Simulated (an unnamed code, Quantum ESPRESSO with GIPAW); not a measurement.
# 27Al and 17O NMR of Al2O3, calculated

The task is to compute the NMR parameters of Al2O3 site by site.

Method: DFT, PBEsol, plane-wave PAW (pslibrary 1.0.0 recipes), scalar-relativistic, GIPAW; a patched development version of the program, in Quantum ESPRESSO with GIPAW 8.0dev (patched build).

**1. Set-up**

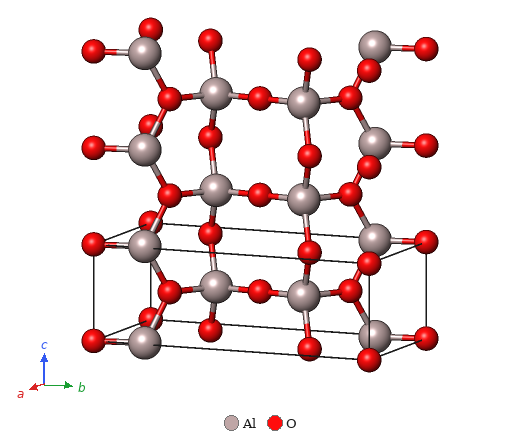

The cell as given, slightly off an axis (aluminium light grey, oxygen red). 1×1×3 cells are drawn. Bonds to atoms that aren't drawn are left out. Some periodic images of atoms are drawn too.

The cell is a computed entry of the Materials Project; it need not be the form that is stable at ambient conditions.

This structure had its atoms relaxed beforehand (DFT, PBEsol, plane-wave PAW, default files (PAW set soft_2), scalar-relativistic, the unnamed code), starting from the database entry, since shieldings follow bond lengths closely.

**2. Ground state**

The shielding is a linear response of the occupied states, which this run provides. It is converged far beyond what an energy needs, since the response uses the wavefunctions themselves. No empty states are asked for: the response is solved without them. The mesh has a spacing of 0.29 Å⁻¹ at most. The PAW files were made with ld1.x from the pslibrary 1.0.0 recipes, with GIPAW reconstruction switched on.

Input file scf.in:

```
&control
  calculation = 'scf'
  prefix = 'x'
  outdir = './tmp/'
  pseudo_dir = './'
/
&system
  ibrav = 0
  nat = 10
  ntyp = 2
  ecutwfc = 55
  ecutrho = 330
  nbnd = 24
/
&electrons
  conv_thr = 1.0d-10
  mixing_beta = 0.7
  electron_maxstep = 100
/
ATOMIC_SPECIES
  Al 26.982 Al.pbesol-n-kjpaw_psl.1.0.0-gipaw.UPF
  O 15.999 O.pbesol-n-kjpaw_psl.1.0.0-gipaw.UPF
CELL_PARAMETERS angstrom
  4.61377700 0.00000000 0.00000000
  0.00000000 9.56327900 0.00000000
  0.00000000 0.00000000 3.11986200
ATOMIC_POSITIONS crystal
  Al 1.06378907 0.82771390 0.00000000
  Al -0.06378907 0.17228610 0.00000000
  Al 0.56378907 0.67228610 0.50000000
  Al 0.43621093 0.32771390 0.50000000
  O 0.50000000 0.50000000 0.50000000
  O 0.23160155 0.77204986 0.50000000
  O 0.26839845 0.27204986 0.00000000
  O 0.73160155 0.72795014 0.00000000
  O 0.00000000 0.00000000 0.00000000
  O 0.76839845 0.22795014 0.50000000
K_POINTS automatic
  5 3 7 1 1 1
```

Started as:

```console
$ mpirun -np 4 pw.x -nk 4 -in scf.in > scf.out
```

The log of the run:

```text
using ibrav=0 with symmetry is DISCOURAGED, use correct ibrav instead

     bravais-lattice index     =            0
     lattice parameter (alat)  =       8.7188  a.u.
     unit-cell volume          =     928.9566 (a.u.)^3
     number of atoms/cell      =           10
     number of atomic types    =            2
     number of electrons       =        48.00
     number of Kohn-Sham states=           24
     kinetic-energy cutoff     =      55.0000  Ry
     charge density cutoff     =     330.0000  Ry
     scf convergence threshold =      1.0E-10
     mixing beta               =       0.7000
     number of iterations used =            8  plain     mixing
     Exchange-correlation= SLA-PW-PSX-PSC
                           (   1   4  10   8   0   0   0)
[...]
Al                3.00    26.98200     Al( 1.00)
     O                 6.00    15.99900     O ( 1.00)

      8 Sym. Ops., with inversion, found ( 4 have fractional translation)
[...]
number of k points=    24
[...]
Dense  grid:    94013 G-vectors     FFT dimensions: (  54, 108,  36)

     Smooth grid:    51147 G-vectors     FFT dimensions: (  48,  90,  30)

     Check: negative core charge=   -0.000002

     Initial potential from superposition of free atoms

     starting charge      47.9912, renormalised to      48.0000
     Starting wfcs are   40 randomized atomic wfcs

     Self-consistent Calculation

     iteration #  1     ecut=    55.00 Ry     beta= 0.70
     Davidson diagonalization with overlap
     ethr =  1.00E-02,  avg # of iterations =  2.0

     total energy              =    -400.38907947 Ry
     estimated scf accuracy    <       3.18843948 Ry

     iteration #  2     ecut=    55.00 Ry     beta= 0.70
     Davidson diagonalization with overlap
     ethr =  6.64E-03,  avg # of iterations =  6.0

     total energy              =    -402.05548983 Ry
     estimated scf accuracy    <       1.30930621 Ry

     iteration #  3     ecut=    55.00 Ry     beta= 0.70
     Davidson diagonalization with overlap
     ethr =  2.73E-03,  avg # of iterations =  2.3

     total energy              =    -402.05214476 Ry
     estimated scf accuracy    <       0.36382319 Ry

[...]
total energy              =    -402.29776371 Ry
[...]
iteration # 35     ecut=    55.00 Ry     beta= 0.70
     Davidson diagonalization with overlap
     ethr =  3.45E-13,  avg # of iterations =  2.2

     total energy              =    -402.29776371 Ry
     estimated scf accuracy    <          1.9E-10 Ry

     iteration # 36     ecut=    55.00 Ry     beta= 0.70
     Davidson diagonalization with overlap
     ethr =  3.45E-13,  avg # of iterations =  1.5

     End of self-consistent calculation
     [one-electron energies left out]

!    total energy              =    -402.29776371 Ry
     total all-electron energy =     -2840.182462 Ry
     estimated scf accuracy    <          7.5E-11 Ry

     The total energy is the sum of the following terms:
     one-electron contribution =    -113.35222886 Ry
     hartree contribution      =      83.57333919 Ry
     xc contribution           =     -55.45044938 Ry
     ewald contribution        =    -127.21499512 Ry
     one-center paw contrib.   =    -189.85342954 Ry

     convergence has been achieved in  36 iterations
[...]
JOB DONE.
```

The job ended after 94 s (4 MPI ranks of Arm Neoverse V2, shared host; peak memory 0.8 GiB).

It converged in 36 cycles to an estimated accuracy of 7e-11 Ry, on 24 irreducible k-points.

**3. Shieldings**

The job finds the current that a weak uniform field induces (applied as a long wave, q_gipaw) and the field that this current makes at each nucleus. On atoms with p or d valence electrons much of the paramagnetic part arises close to the nucleus, where the PAW partial waves rebuild the true states. pawproj makes the reconstruction use the PAW data sets' own projectors.

Input file nmr.in:

```
&inputgipaw
  job = 'nmr'
  prefix = 'x'
  tmp_dir = './tmp/'
  restart_mode = 'from_scratch'
  verbosity = 'low'
  q_gipaw = 0.01
  spline_ps = .true.
  conv_threshold = 1.0d-14
  use_nmr_macroscopic_shape = .false.
  pawproj(1) = .true.
  pawproj(2) = .true.
/
```

Started as:

```console
$ mpirun -np 4 gipaw.x -in nmr.in > nmr.out
```

The log of the run:

```text
[banner, memory and clock lines left out]
[a note of our patched build left out]

     Parallelizing q-star over 1 images

     IMPORTANT: XC functional enforced from input :
     Exchange-correlation= PBESOL
                           (   1   4  10   8   0   0   0)
     Any further DFT definition will be discarded
     Please, verify this is what you really want

     Check: negative core charge=   -0.000002
[...]
alpha_pv=     37.4000 eV

     spline_ps is .false., expect some extrapolation errors

     q-space interpolation up to    66.00 Rydberg

     GIPAW job: nmr
     NMR macroscopic correction: no
[...]
Computing the magnetic susceptibility     isolve=0    ethr=  0.1000E-13
     Starting from scratch
     k-point #    1 of    24      pool #  1    cpu time:       0.9
[...]
End of magnetic susceptibility calculation

     f-sum rule (1st term):
           -45.0693          0.0000          0.0000
             0.0000        -45.0668          0.0000
             0.0000          0.0000        -45.0875

     f-sum rule (2nd term):
            -1.0031          0.0000          0.0000
             0.0000         -1.0057          0.0000
             0.0000          0.0000         -0.9823

     f-sum rule (should be   -46.0700):
           -46.0724          0.0000          0.0000
             0.0000        -46.0725          0.0000
             0.0000          0.0000        -46.0698

[... susceptibilities left out ...]
     Contributions to the NMR chemical shifts: -------------------------------

     Macroscopic shape contribution in ppm:                    0.00
             0.0000          0.0000          0.0000
             0.0000          0.0000          0.0000
             0.0000          0.0000          0.0000

     Core contribution in ppm:

     Atom  1  Al  pos: (  1.063789  1.715657  0.000000)  core sigma:         765.91
     Atom  2  Al  pos: ( -0.063789  0.357109  0.000000)  core sigma:         765.91
     Atom  3  Al  pos: (  0.563789  1.393492  0.338103)  core sigma:         765.91
     Atom  4  Al  pos: (  0.436211  0.679274  0.338103)  core sigma:         765.91
     Atom  5  O   pos: (  0.500000  1.036383  0.338103)  core sigma:         270.50
     Atom  6  O   pos: (  0.231602  1.600279  0.338103)  core sigma:         270.50
     Atom  7  O   pos: (  0.268398  0.563896  0.000000)  core sigma:         270.50
     Atom  8  O   pos: (  0.731602  1.508870  0.000000)  core sigma:         270.50
     Atom  9  O   pos: (  0.000000  0.000000  0.000000)  core sigma:         270.50
     Atom 10  O   pos: (  0.768398  0.472487  0.338103)  core sigma:         270.50

     Bare contribution in ppm:

     Atom  1  Al  pos: (  1.063789  1.715657  0.000000)  bare sigma:         -17.72
[...]
Atom  2  Al  pos: ( -0.063789  0.357109  0.000000)  bare sigma:         -17.72
[...]
Atom  3  Al  pos: (  0.563789  1.393492  0.338103)  bare sigma:         -17.72
[...]
Atom  4  Al  pos: (  0.436211  0.679274  0.338103)  bare sigma:         -17.72
[...]
Atom  5  O   pos: (  0.500000  1.036383  0.338103)  bare sigma:          61.92
[...]
Atom  6  O   pos: (  0.231602  1.600279  0.338103)  bare sigma:          60.12
[...]
Atom  7  O   pos: (  0.268398  0.563896  0.000000)  bare sigma:          60.12
[...]
Atom  8  O   pos: (  0.731602  1.508870  0.000000)  bare sigma:          60.12
[...]
Atom  9  O   pos: (  0.000000  0.000000  0.000000)  bare sigma:          61.92
[...]
Atom 10  O   pos: (  0.768398  0.472487  0.338103)  bare sigma:          60.12
[...]
Diamagnetic contribution in ppm:

     Atom  1  Al  pos: (  1.063789  1.715657  0.000000)  dia sigma:           2.41
[...]
Atom  2  Al  pos: ( -0.063789  0.357109  0.000000)  dia sigma:           2.41
[...]
Atom  3  Al  pos: (  0.563789  1.393492  0.338103)  dia sigma:           2.41
[...]
Atom  4  Al  pos: (  0.436211  0.679274  0.338103)  dia sigma:           2.41
[...]
Atom  5  O   pos: (  0.500000  1.036383  0.338103)  dia sigma:          18.26
[...]
Atom  6  O   pos: (  0.231602  1.600279  0.338103)  dia sigma:          18.19
[...]
Atom  7  O   pos: (  0.268398  0.563896  0.000000)  dia sigma:          18.19
[...]
Atom  8  O   pos: (  0.731602  1.508870  0.000000)  dia sigma:          18.19
[...]
Atom  9  O   pos: (  0.000000  0.000000  0.000000)  dia sigma:          18.26
[...]
Atom 10  O   pos: (  0.768398  0.472487  0.338103)  dia sigma:          18.19
[...]
Paramagnetic contribution in ppm:

     Atom  1  Al  pos: (  1.063789  1.715657  0.000000)  para sigma:        -261.99
[...]
Atom  2  Al  pos: ( -0.063789  0.357109  0.000000)  para sigma:        -261.99
[...]
Atom  3  Al  pos: (  0.563789  1.393492  0.338103)  para sigma:        -261.99
[...]
Atom  4  Al  pos: (  0.436211  0.679274  0.338103)  para sigma:        -261.99
[...]
Atom  5  O   pos: (  0.500000  1.036383  0.338103)  para sigma:          75.71
[...]
Atom  6  O   pos: (  0.231602  1.600279  0.338103)  para sigma:          68.68
[...]
Atom  7  O   pos: (  0.268398  0.563896  0.000000)  para sigma:          68.68
[...]
Atom  8  O   pos: (  0.731602  1.508870  0.000000)  para sigma:          68.68
[...]
Atom  9  O   pos: (  0.000000  0.000000  0.000000)  para sigma:          75.71
[...]
Atom 10  O   pos: (  0.768398  0.472487  0.338103)  para sigma:          68.68
[...]
Paramagnetic US occ-occ contribution in ppm:

     Atom  1  Al  pos: (  1.063789  1.715657  0.000000)  para_oo sigma:          -2.15
[...]
Atom  2  Al  pos: ( -0.063789  0.357109  0.000000)  para_oo sigma:          -2.15
[...]
Atom  3  Al  pos: (  0.563789  1.393492  0.338103)  para_oo sigma:          -2.15
[...]
Atom  4  Al  pos: (  0.436211  0.679274  0.338103)  para_oo sigma:          -2.15
[...]
Atom  5  O   pos: (  0.500000  1.036383  0.338103)  para_oo sigma:          -1.23
[...]
Atom  6  O   pos: (  0.231602  1.600279  0.338103)  para_oo sigma:          -0.91
[...]
Atom  7  O   pos: (  0.268398  0.563896  0.000000)  para_oo sigma:          -0.91
[...]
Atom  8  O   pos: (  0.731602  1.508870  0.000000)  para_oo sigma:          -0.91
[...]
Atom  9  O   pos: (  0.000000  0.000000  0.000000)  para_oo sigma:          -1.23
[...]
Atom 10  O   pos: (  0.768398  0.472487  0.338103)  para_oo sigma:          -0.91
[...]
Paramagnetic US L_R Q_R contribution in ppm:

     Atom  1  Al  pos: (  1.063789  1.715657  0.000000)  para_lq sigma:          -2.37
[...]
Atom  2  Al  pos: ( -0.063789  0.357109  0.000000)  para_lq sigma:          -2.37
[...]
Atom  3  Al  pos: (  0.563789  1.393492  0.338103)  para_lq sigma:          -2.37
[...]
Atom  4  Al  pos: (  0.436211  0.679274  0.338103)  para_lq sigma:          -2.37
[...]
Atom  5  O   pos: (  0.500000  1.036383  0.338103)  para_lq sigma:        -209.18
[...]
Atom  6  O   pos: (  0.231602  1.600279  0.338103)  para_lq sigma:        -206.32
[...]
Atom  7  O   pos: (  0.268398  0.563896  0.000000)  para_lq sigma:        -206.32
[...]
Atom  8  O   pos: (  0.731602  1.508870  0.000000)  para_lq sigma:        -206.32
[...]
Atom  9  O   pos: (  0.000000  0.000000  0.000000)  para_lq sigma:        -209.18
[...]
Atom 10  O   pos: (  0.768398  0.472487  0.338103)  para_lq sigma:        -206.32
[...]
Total NMR chemical shifts in ppm: ---------------------------------------
     (adopting the Simpson convention for anisotropy and asymmetry)-----------

     Atom  1  Al  pos: (  1.063789  1.715657  0.000000)  Total sigma:         484.09
           459.4609        -11.2052         -0.0000
           -14.3766        522.6145         -0.0000
            -0.0000          0.0000        470.1983

     Al      1    anisotropy:     61.52    eta:    0.3226
[...]
Atom  2  Al  pos: ( -0.063789  0.357109  0.000000)  Total sigma:         484.09
[... its tensor is left out ...]
     Atom  3  Al  pos: (  0.563789  1.393492  0.338103)  Total sigma:         484.09
[... its tensor is left out ...]
     Atom  4  Al  pos: (  0.436211  0.679274  0.338103)  Total sigma:         484.09
[... its tensor is left out ...]
     Atom  5  O   pos: (  0.500000  1.036383  0.338103)  Total sigma:         215.98
           176.3277         -0.1600          0.0000
             8.3090        259.0942          0.0000
             0.0000          0.0000        212.5247

     O       5    anisotropy:     64.97    eta:    0.8403
[...]
Atom  6  O   pos: (  0.231602  1.600279  0.338103)  Total sigma:         210.26
           226.3948        -19.1349          0.0000
           -19.5648        187.9377         -0.0000
             0.0000          0.0000        216.4336

     O       6    anisotropy:    -45.55    eta:    0.5931
[...]
Atom  7  O   pos: (  0.268398  0.563896  0.000000)  Total sigma:         210.26
[... its tensor is left out ...]
     Atom  8  O   pos: (  0.731602  1.508870  0.000000)  Total sigma:         210.26
[... its tensor is left out ...]
     Atom  9  O   pos: (  0.000000  0.000000  0.000000)  Total sigma:         215.98
[... its tensor is left out ...]
     Atom 10  O   pos: (  0.768398  0.472487  0.338103)  Total sigma:         210.26
[... its tensor is left out ...]
```

Wall time 12 min (4 MPI ranks); peak memory 0.46 GiB; 47 min of CPU time.

The f-sum rule is met to 0.0025 of 46.1 (0.005 %). Converged shieldings require that this miss be small, but a small miss does not prove them.

From the symmetric part of each tensor, with principal values σ11 ≤ σ22 ≤ σ33: σ_iso is their mean, the span is σ33 − σ11 and the skew 3(σ_iso − σ22)/span. (gipaw.x prints an anisotropy in another convention.)

```
site  atom no.  atoms in cell  σ_iso (ppm)  span (ppm)   skew
  Al         1              4        484.1        68.1   0.61
O(1)         5              2        216.0        83.2   0.12
O(2)         6              4        210.3        54.6  -0.34
```

The macroscopic shape term is switched off. For a spherical sample the valence susceptibility of this run would add about 7 ppm to every site, a rough estimate, since the susceptibility converges slowly and lacks part of the PAW terms. Differences within the crystal don't depend on it, but shieldings of different compounds can't be compared to better than a few ppm without it.

In this run the largest span is that of O(1) (site symmetry 2/m), with principal values 176.1, 212.5 and 259.3 ppm.

How the isotropic values are made up (ppm). The core part is that of the free atom's core; bare is the current of the smooth valence states; the last two are what the PAW spheres add to the diamagnetic and the paramagnetic current:

```
site   core   bare  reconstruction, dia  reconstruction, para
  Al  765.9  -17.7                  2.4                -266.5
O(1)  270.5   61.9                 18.3                -134.7
O(2)  270.5   60.1                 18.2                -138.6
```

[end of part 1 of 2]

[Banner, clock, file and message-heading lines were taken out of the pw.x and gipaw.x logs.]

[Logs are printed without paths, hosts, clocks, repeated set-up lines and the standing remarks that a program may print on its own settings, such as how far it seeks lower states.]

[Hosts, paths, dates, database ids (printed as entryN), source tags and the programs' standing remarks are cut or masked in the printed files.]

[Where no reference line passes its bar on scatter, no shift is given, so a measured shift of this compound may stand uncompared.]
